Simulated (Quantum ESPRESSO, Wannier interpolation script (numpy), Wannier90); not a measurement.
# Spin Hall response of AlCo, part 2 of 2

Wanted: a Wannier model of AlCo with spin–orbit coupling and its spin Hall conductivity.

Quantum ESPRESSO and Wannier90; PBE, plane waves, spinors with spin–orbit coupling; Wannier interpolation.

So far. Step 2 (SCF on spinors): The run, held to time reversal, converged; its Fermi energy lies at 15.20 eV on this program's zero.

### 7. Check of the interpolation

Level of this step: PBE plane-wave DFT on spinors with spin-orbit coupling, PseudoDojo norm-conserving fully relativistic potentials; Wannier interpolation (Wannier90).

Before any sum the model is held against the path.

Input file w.win:

```
(the same file with)
geninterp = true
```

Run with:

```console
$ OMP_NUM_THREADS=1 postw90.x w > geninterp.out
```

The program printed:

```text
[excerpt: banners, tables of k-points and intermediate centres left out]
                                    SYSTEM
                                    ------
                              Lattice Vectors (Ang)
                    a_1     2.819403   0.000000   0.000000
                    a_2     0.000000   2.819403   0.000000
                    a_3     0.000000   0.000000   2.819403
                   Unit Cell Volume:      22.41153  (Ang^3)
                        Reciprocal-Space Vectors (Ang^-1)
                    b_1     2.228552   0.000000   0.000000
                    b_2     0.000000   2.228552   0.000000
                    b_3     0.000000   0.000000   2.228552
 *----------------------------------------------------------------------------*
 |   Site       Fractional Coordinate          Cartesian Coordinate (Ang)     |
 +----------------------------------------------------------------------------+
 | al   1   0.00000   0.00000   0.00000   |    0.00000   0.00000   0.00000    |
 | co   1   0.50000   0.50000   0.50000   |    1.40970   1.40970   1.40970    |
 *----------------------------------------------------------------------------*
 *-------------------------------- POSTW90 -----------------------------------*
 |  Number of Wannier Functions               :                26             |
 |  Number of electrons per state             :                 1             |
 |  Scissor shift applied to conduction bands :             0.000             |
 |  Number of valence bands                   :       not defined             |
 |  Fermi energy (eV)                         :             0.000             |
 |  Output verbosity (1=low, 5=high)          :                 1             |
 |  Timing Level (1=low, 5=high)              :                 1             |
[... cut ...]
 |  Global interpolation k-points defined     :                 F             |
 *----------------------------------------------------------------------------*
 *----------------------------------------------------------------------------*
 *------------------------Generic Band Interpolation--------------------------*
 |  Compute Properties at given k-points      :                 T             |
 |  Calculate band gradients                  :                 F             |
 |  Write data into a single file             :                 T             |
 *----------------------------------------------------------------------------*
 *---------------------------------- K-MESH ----------------------------------*
 +----------------------------------------------------------------------------+
 |                    Distance to Nearest-Neighbour Shells                    |
 |                    ------------------------------------                    |
 |          Shell             Distance (Ang^-1)          Multiplicity         |
 |          -----             -----------------          ------------         |
 +----------------------------------------------------------------------------+
 | The b-vectors are chosen automatically                                     |
 | The following shells are used:                       1                     |
 +----------------------------------------------------------------------------+
 |                        Shell   # Nearest-Neighbours                        |
 |                        -----   --------------------                        |
 |                          1               6                                 |
 +----------------------------------------------------------------------------+
 | Completeness relation is fully satisfied [Eq. (B1), PRB 56, 12847 (1997)]  |
 +----------------------------------------------------------------------------+
 |                  b_k Vectors (Ang^-1) and Weights (Ang^2)                  |
 |                  ----------------------------------------                  |
 |            No.         b_k(x)      b_k(y)      b_k(z)        w_b           |
 |            ---        --------------------------------     --------        |
 +----------------------------------------------------------------------------+
 |                           b_k Directions (Ang^-1)                          |
 |                           -----------------------                          |
 |            No.           x           y           z                         |
 |            ---        --------------------------------                     |
 +----------------------------------------------------------------------------+
 Reading restart information from file w.chk :
 written on   at 02:15:28 ... done
 *---------------------------------------------------------------------------*
 |                      Generic Band Interpolation routines                  |
 *---------------------------------------------------------------------------*
 |                                All done.                                  |
 *---------------------------------------------------------------------------*
 *===========================================================================*
 *===========================================================================*
 All done: postw90 exiting
```

Wannier model against the run's bands. Electronic bands along the path, in eV, zero at the Fermi level; # counts the bands kept:

```tsv
point	#7	#8	#9	#10	#11	#12	#13	#14
Γ	-0.83	-0.83	-0.83	-0.83	-0.72	-0.72	6.09	6.09
X	-1.75	-1.75	-1.68	-1.68	-0.67	-0.67	0.27	0.27
M	-2.66	-2.66	-1.53	-1.53	-1.46	-1.46	-0.22	-0.22
Γ	-0.83	-0.83	-0.83	-0.83	-0.72	-0.72	6.09	6.09
R	-0.22	-0.22	-0.22	-0.22	1.94	1.94	2.13	2.13
X	-1.75	-1.75	-1.68	-1.68	-0.67	-0.67	0.27	0.27
```

The same for DFT:

```tsv
point	#7	#8	#9	#10	#11	#12	#13	#14
Γ	-0.83	-0.83	-0.83	-0.83	-0.72	-0.72	6.09	6.09
X	-1.75	-1.75	-1.68	-1.68	-0.67	-0.67	0.24	0.24
M	-2.67	-2.67	-1.53	-1.53	-1.47	-1.47	-0.21	-0.21
Γ	-0.83	-0.83	-0.83	-0.83	-0.72	-0.72	6.09	6.09
R	-0.17	-0.17	-0.17	-0.17	2.33	2.33	2.49	2.49
X	-1.75	-1.75	-1.68	-1.68	-0.67	-0.67	0.24	0.24
```

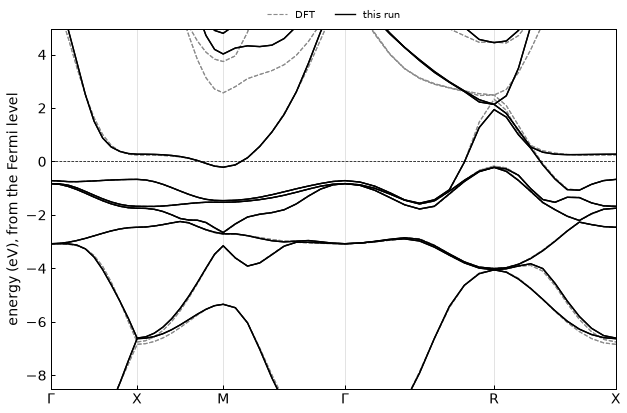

Electronic bands along the path; dashed: DFT.

Read from the output:

| Quantity | Value |
| --- | --- |
| miss along the path near the Fermi energy, r.m.s. | 0.0312 eV |
| miss along the path near the Fermi energy, largest | 0.2029 eV |

### 8. Sums over the zone

Now the model is summed over the zone. Several meshes show the convergence; the finer ones use the symmetry of the state to skip equivalent points.

A script takes Wannier90's subspace and gauge as they are, with no iterations of its own, and reads the exact spin matrices. Pairs of states closer than 0.02 eV are damped in the spin and orbital sums (the key broadening serves the optics alone). Meshes are rounded to multiples of the Wannier mesh, and the results are averaged over the point group, which imposes its zeros and equalities. The key l_leaves_out drops the listed p shells from the orbital operator. 

Input file berry.in:

```
seed = w
model = wannier90
reduce_mesh = true
fermi_energy = 15.20491
temperature = 300
threads = 4
electrons = 12
meshes = 35 35 35  75 75 75  110 110 110
outer_window = 3.76 55.47
frozen_window = 3.76 18.2
l_leaves_out = 4  # p shells of the metals
broadening = 0.05
```

Run with:

```console
$ python berry.py berry.in
```

The program printed:

```text
Wannier interpolation of Berry-phase quantities

 bands 54, functions 26, k-points 125 (5 5 5), neighbours 6
 states in the outer window: 46 to 52; frozen: 12 to 16
 subspace: Omega_I = 17.4546 A^2 [...]; least singular value of the projections 3.52e-01; [...]; share on the trial orbitals 0.9707
 total spread 30.6450 A^2
   n      centre (A)                     spread (A^2)
   1    0.0000    0.0000    0.0000     1.4807
   2    0.0000    0.0000    0.0000     1.4807
   3    0.0000    0.0000    0.0000     1.4555
   4    0.0000    0.0000    0.0000     1.4555
   5    0.0000    0.0000    0.0000     1.4555
   6    0.0000    0.0000    0.0000     1.4555
[...]
sums are averaged over 96 operations of the point group (48 with time reversal)
 Fermi level of the model for 12 electrons at 300 K: 15.2578 eV (+53 meV from the typed one)
 model ready after 3 s

 anomalous Hall conductivity at the Fermi level (S/cm)
   mesh            T = 0: yz          zx          xy    |  T: yz          zx          xy       seconds   points summed
   35   35   35          0.0         0.0         0.0  |         0.0         0.0         0.0      10.8     42875
   75   75   75          0.0         0.0         0.0  |         0.0         0.0         0.0       3.9     15000
  110  110  110          0.0         0.0         0.0  |         0.0         0.0         0.0      11.4     45500
 mesh 35 35 35: spin Hall z:xy x:yz y:zx      77.8      77.8      77.8; orbital     939.2     939.2     939.2; Nernst   0.000   0.000   0.000
 mesh 75 75 75: spin Hall z:xy x:yz y:zx      78.2      78.2      78.2; orbital     939.8     939.8     939.8; Nernst   0.000   0.000   0.000
 mesh 110 110 110: spin Hall z:xy x:yz y:zx      77.8      77.8      77.8; orbital     940.3     940.3     940.3; Nernst   0.000   0.000   0.000
 largest part removed by the averaging on the shifted mesh 35 35 35 (noise of model and mesh): ahc 0, shc 12, ohc 13

 at the Fermi level, T = 300 K: states below 12.000, density of states 0.645 /eV a cell
[...]
plasma energies xx yy zz (eV):    3.924    3.924    3.924
[...]
spin Hall conductivity ((hbar/e) S/cm); rows current, columns field
   x         0.0        0.0        0.0
             0.0        0.0       77.8
             0.0      -77.8        0.0
   y         0.0        0.0      -77.8
             0.0        0.0        0.0
            77.8        0.0        0.0
   z         0.0       77.8        0.0
           -77.8        0.0        0.0
             0.0        0.0        0.0
 orbital (atom-centred) Hall conductivity ((hbar/e) S/cm); rows current, columns field
   x         0.0        0.0        0.0
             0.0        0.0      940.3
             0.0     -940.3        0.0
   y         0.0        0.0     -940.3
             0.0        0.0        0.0
           940.3        0.0        0.0
   z         0.0      940.3        0.0
          -940.3        0.0        0.0
             0.0        0.0        0.0
[...]
done after 30 s
```

Run time: 30 s. Hardware: 4 threads; peak memory 0.38 GiB; 1.9 min of CPU time.

Counting electrons on the dense mesh moves the Fermi energy by +53 meV from the typed one; the mesh and smearing of the self-consistent run and the miss of the model all enter. All sums of the script use the moved value.

The model follows the run's bands within 1.5 eV of the Fermi energy to 31 meV r.m.s. and 203 meV at worst, inside the 50 and 400 meV that were set as limits.

On the meshes from coarse to fine the spin Hall component z:xy at 300 K reads 78, 78 and 78 (hbar/e) S/cm. The last step changes it by under 1 %, so at the Fermi energy the sum has settled for this model.

T = 300 K, mesh [110, 110, 110]. The spin Hall conductivity, z:xy = x:yz = y:zx by shift of the Fermi energy, zero at the neutral filling:

```tsv
shift of the Fermi energy (eV)	spin Hall conductivity, z:xy = x:yz = y:zx ((hbar/e) S/cm)
-1.4	-317
-1.2	209
-1.0	226
-0.8	112
-0.6	67.2
-0.4	79.5
-0.2	134
0.0	77.8
0.2	60.1
0.4	84.8
0.6	155
0.8	100
1.0	85.4
1.2	71.9
1.4	56.0
```

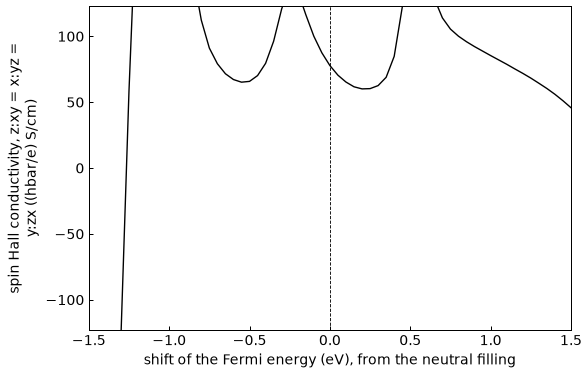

Spin Hall conductivity, z:xy = x:yz = y:zx against shift of the Fermi energy.

Lorentzian half width 0.05 eV; sound only where both levels lie in the frozen window. Table of interband conductivity, Re xx = Re yy = Re zz by photon energy:

```tsv
photon energy (eV)	interband conductivity, Re xx = Re yy = Re zz (S/cm)
0.0000	403
0.2500	1081
0.5000	2733
0.7500	3441
1.0000	3700
1.2500	4138
1.5000	4540
1.7500	4272
2.0000	3765
2.2500	4230
2.5000	3869
2.7500	3058
3.0000	2516
3.2500	2040
3.5000	1755
3.7500	1734
4.0000	1873
4.2500	2365
4.5000	3101
4.7500	4962
5.0000	11827
5.2500	7451
5.5000	5810
5.7500	4958
6.0000	4151
```

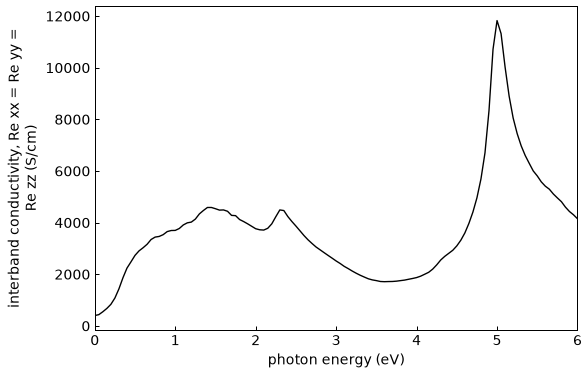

Interband conductivity, Re xx = Re yy = Re zz, plotted against photon energy.

### 9. Spin Hall conductivity by postw90

postw90 gives one component by its own formula, as a check of size and sign.

Input file w.win:

```
(the same file with)
berry = true
berry_task = shc
shc_method = qiao
berry_kmesh = 20 20 20
shc_alpha = 1
shc_beta = 2
shc_gamma = 3
kubo_adpt_smr = false
kubo_smr_fixed_en_width = 0.1
fermi_energy_min = 14.2049
fermi_energy_max = 16.2049
fermi_energy_step = 0.1
```

Run with:

```console
$ OMP_NUM_THREADS=1 mpirun -n 4 postw90.x w > shc.out
```

The program printed:

```text
[excerpt: banners, tables of k-points and intermediate centres left out]
                                    SYSTEM
                                    ------
                              Lattice Vectors (Ang)
                    a_1     2.819403   0.000000   0.000000
                    a_2     0.000000   2.819403   0.000000
                    a_3     0.000000   0.000000   2.819403
                   Unit Cell Volume:      22.41153  (Ang^3)
                        Reciprocal-Space Vectors (Ang^-1)
                    b_1     2.228552   0.000000   0.000000
                    b_2     0.000000   2.228552   0.000000
                    b_3     0.000000   0.000000   2.228552
 *----------------------------------------------------------------------------*
 |   Site       Fractional Coordinate          Cartesian Coordinate (Ang)     |
 +----------------------------------------------------------------------------+
 | al   1   0.00000   0.00000   0.00000   |    0.00000   0.00000   0.00000    |
 | co   1   0.50000   0.50000   0.50000   |    1.40970   1.40970   1.40970    |
 *----------------------------------------------------------------------------*
 *-------------------------------- POSTW90 -----------------------------------*
 |  Number of Wannier Functions               :                26             |
 |  Number of electrons per state             :                 1             |
 |  Scissor shift applied to conduction bands :             0.000             |
 |  Number of valence bands                   :       not defined             |
 |  Fermi energy     :      21 steps from   14.205 to   16.205 eV             |
 |  Output verbosity (1=low, 5=high)          :                 1             |
 |  Timing Level (1=low, 5=high)              :                 1             |
[... cut ...]
 +----------------------------------------------------------------------------+
 | Completeness relation is fully satisfied [Eq. (B1), PRB 56, 12847 (1997)]  |
 +----------------------------------------------------------------------------+
 |                  b_k Vectors (Ang^-1) and Weights (Ang^2)                  |
 |                  ----------------------------------------                  |
 |            No.         b_k(x)      b_k(y)      b_k(z)        w_b           |
 |            ---        --------------------------------     --------        |
 +----------------------------------------------------------------------------+
 |                           b_k Directions (Ang^-1)                          |
 |                           -----------------------                          |
 |            No.           x           y           z                         |
 |            ---        --------------------------------                     |
 +----------------------------------------------------------------------------+
 Reading restart information from file w.chk :
 written on   at 02:15:28 ... done
 Reading overlaps from w.mmn in get_AA_R
 Reading spin matrices from w.spn in get_SS_R : Created
 Reading spin matrices from w.spn in get_SHC_R : Created
 Reading overlaps from w.mmn in get_SHC_R
 Properties calculated in module  b e r r y
   * Spin Hall Conductivity
     Qiao's SHC (Phys.Rev.B 98.214402)
     Fermi energy scan
 Calculation started
   k-points       wall      diff
 Interpolation grid: 20 20 20
 Using fixed smearing
       fixed smearing width    0.100 eV
 Output data files related to Spin Hall conductivity:
   * w-shc-fermiscan.dat
 All done: postw90 exiting
```

T = 0 K, mesh [20, 20, 20]. The spin Hall conductivity, z:xy by shift of the Fermi energy, zero at the Fermi energy typed for the model:

```tsv
shift of the Fermi energy (eV)	spin Hall conductivity, z:xy ((hbar/e) S/cm)
-1.000	170
-0.900	118
-0.800	166
-0.700	93.4
-0.600	114
-0.500	90.5
-0.400	102
-0.300	-98.4
-0.200	298
-0.100	96.4
0.000	89.8
0.100	80.9
0.200	10.2
0.300	51.2
0.400	54.8
0.500	44.2
0.600	122
0.700	31.5
0.800	244
0.900	25.9
1.000	254
```

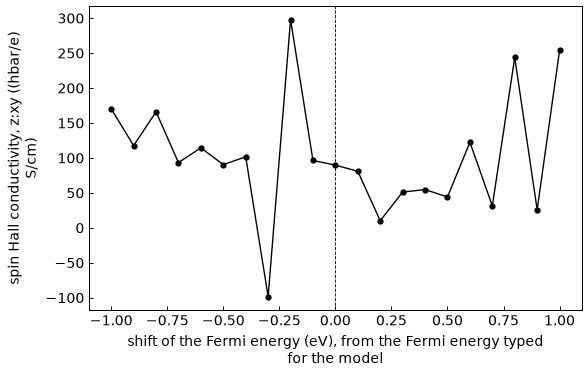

Spin Hall conductivity, z:xy, plotted against shift of the Fermi energy.

The scan is centred on the Fermi energy typed for the model. At zero temperature and on this coarse mesh it is a rough check: at zero shift it gives 89.8, and the dense sum at 300 K gave 77.8 for this component, at a Fermi energy moved by +53 meV. The two also damp close pairs of states differently (0.1 and 0.02 eV), which matters where spin–orbit splittings are that small.

### 10. By hand

The volume an atom is 11.21 Å³, and its cube root, d = 2.24 Å, serves as a length scale. One conductance quantum over that length gives (e²/h)/d = 3.874×10⁻⁵ S / 2.24×10⁻⁸ cm = 1729 S/cm. The computed 78 (ħ/e) × S/cm is 0.05 of that. For a sample with a resistivity of 50 μΩ cm (σ = 2×10⁴ S/cm, a value assumed for the example) the spin Hall angle, θ = (2e/ħ) σ_s/σ, would be 2 × 78/20000 = 0.78 %; authors who leave out the factor 2 quote half of that.

### 11. Summary of results

```json
{
 "spin Hall conductivity z:xy (spin:current,field) at 300 K": "78 (hbar/e) S/cm",
 "Wannier functions": "26, miss along the path 31 meV r.m.s. near the Fermi energy"
}
```

What this shows: The spin Hall conductivity z:xy is 78 (hbar/e) S/cm, a small value. Only the intrinsic part is computed; wherever there are carriers, scattering adds side-jump and skew parts of either sign. The cell comes from a database of computed structures and need not be a phase that has been made.

[Logs and program files are shortened in this print: banners, set-up blocks, solver, clock and traceback lines can be left out without a mark of their own.]

[Logs are printed without paths, hosts, clocks, repeated set-up lines and the standing remarks that a program may print on its own settings, such as how far it seeks lower states.]

[Hosts, paths, dates, database ids (printed as entryN), source tags and the programs' standing remarks are cut or masked in the printed files.]

[Where a cell is said to come from a database of computed structures, the database is the Materials Project.]

[Lattice constants of own cells that a recipe calls measured were typed without a cited source.]

[This study's Quantum ESPRESSO runs used version 7.5.]
